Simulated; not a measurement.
# V_Se in ZnSe by PBEsol and r²SCAN

A Se vacancy (V_Se) in ZnSe (F4̄3m), in a supercell of 54 atoms, run with PBEsol and with r²SCAN, both on r²SCAN geometries. Chemical potentials are those of the pure elements in each functional. For Se this is the Se-rich limit, where the defect costs the most; other conditions shift all charge states alike. Each panel has its own valence edge at zero. The table lists the levels that lie inside the gap in both.

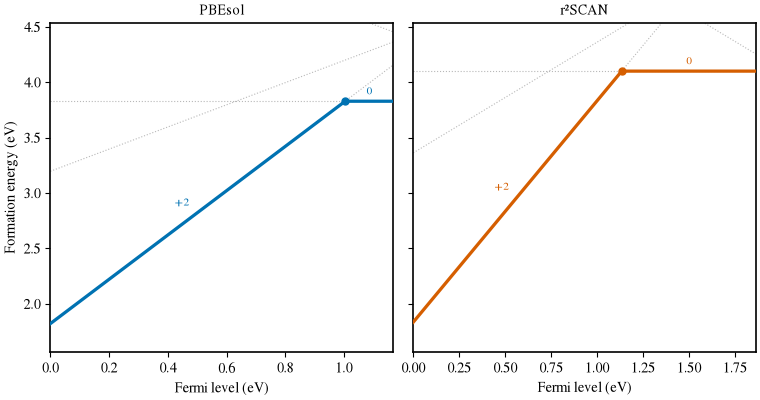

| level above the valence edge (eV) | PBEsol | r²SCAN |
| --- | --- | --- |
| ε(+2/0) | 1.00 | 1.13 |
| gap | 1.17 | 1.86 |

The gap opens from 1.17 eV in PBEsol to 1.86 eV in r²SCAN. Through the gap the lowest state goes +2 → 0 in both. ε(+2/0) moves up by 0.13 eV, counted from each one's valence edge. Under these conditions the neutral defect costs 3.83 eV in PBEsol and 4.10 eV in r²SCAN. Charge states from +2 to −1 were run. Levels within about 0.2 eV of a band edge can't be told from shallow ones in a cell of 54 atoms. Dotted lines continue the other charge states.

Values given without a source come from calculations.

Wall times in the study that this comes from, which may hold more runs than are used here, on shared hosts:

| run | level | formula | atoms | charge | k-mesh | cutoff | hardware | runs | wall time |
| --- | --- | --- | --- | --- | --- | --- | --- | --- | --- |
| relaxation of atoms | r2SCAN, spin-polarised | Zn27Se26 | 53 | -1 to +1 | 1×1×1 | 500 eV | 1 × NVIDIA H100 80GB HBM3 with 6 threads of AMD EPYC 7R13 (Zen 3) | 2 | 20 to 44 s each |
| relaxation of atoms | r2SCAN | Zn27Se26 | 53 | 0 to +2 | 1×1×1 | 500 eV | 1 × NVIDIA H100 80GB HBM3 with 6 threads of AMD EPYC 7R13 (Zen 3) | 2 | 14 to 16 s each |
| relaxation of atoms and bands | r2SCAN | ZnSe | 2 | 0 | 3×3×3 | 500 eV | 6 threads of AMD EPYC 7R13 (Zen 3) | 1 | 2.3 s |
| SCF and fields at the nuclei, from a saved state | r2SCAN, spin-polarised | Zn27Se26 | 53 | -1 to +1 | 2×2×2 | 500 eV | 1 × NVIDIA H100 80GB HBM3 with 6 threads of AMD EPYC 7R13 (Zen 3) | 2 | 29 s each |
| SCF, from a saved state | r2SCAN | Zn27Se26 | 53 | 0 to +2 | 2×2×2 | 500 eV | 1 × NVIDIA H100 80GB HBM3 with 6 threads of AMD EPYC 7R13 (Zen 3) | 5 | 5.6 to 14 s each |
| SCF and bands | r2SCAN | ZnSe | 2 | 0 | 6×6×6 | 500 eV | 6 threads of AMD EPYC 7R13 (Zen 3) | 1 | 2.2 s |
| place-levels (post-processing) | r2SCAN | Zn27Se26 | 53 | 0 | – | – | 6 threads of AMD EPYC 7R13 (Zen 3) | 1 | 0.36 s |
| SCF and fields at the nuclei | PBEsol, spin-polarised | Zn27Se26 | 53 | -1 to +1 | 2×2×2 | 420 eV | 1 × NVIDIA H100 80GB HBM3 with 6 threads of AMD EPYC 7R13 (Zen 3) | 2 | 20 to 21 s each |
| SCF | PBEsol | Zn27Se26 | 53 | 0 to +2 | 2×2×2 | 420 eV | 1 × NVIDIA H100 80GB HBM3 with 6 threads of AMD EPYC 7R13 (Zen 3) | 2 | 9.2 to 9.9 s each |
| SCF and bands | PBEsol | ZnSe | 2 | 0 | 6×6×6 | 420 eV | 6 threads of AMD EPYC 7R13 (Zen 3) | 1 | 1.4 s |
| place-levels (post-processing) | PBEsol | Zn27Se26 | 53 | 0 | – | – | 6 threads of AMD EPYC 7R13 (Zen 3) | 1 | 0.2 s |

Each time is that of one step. Some steps read the files of earlier runs, which need not all be listed here.
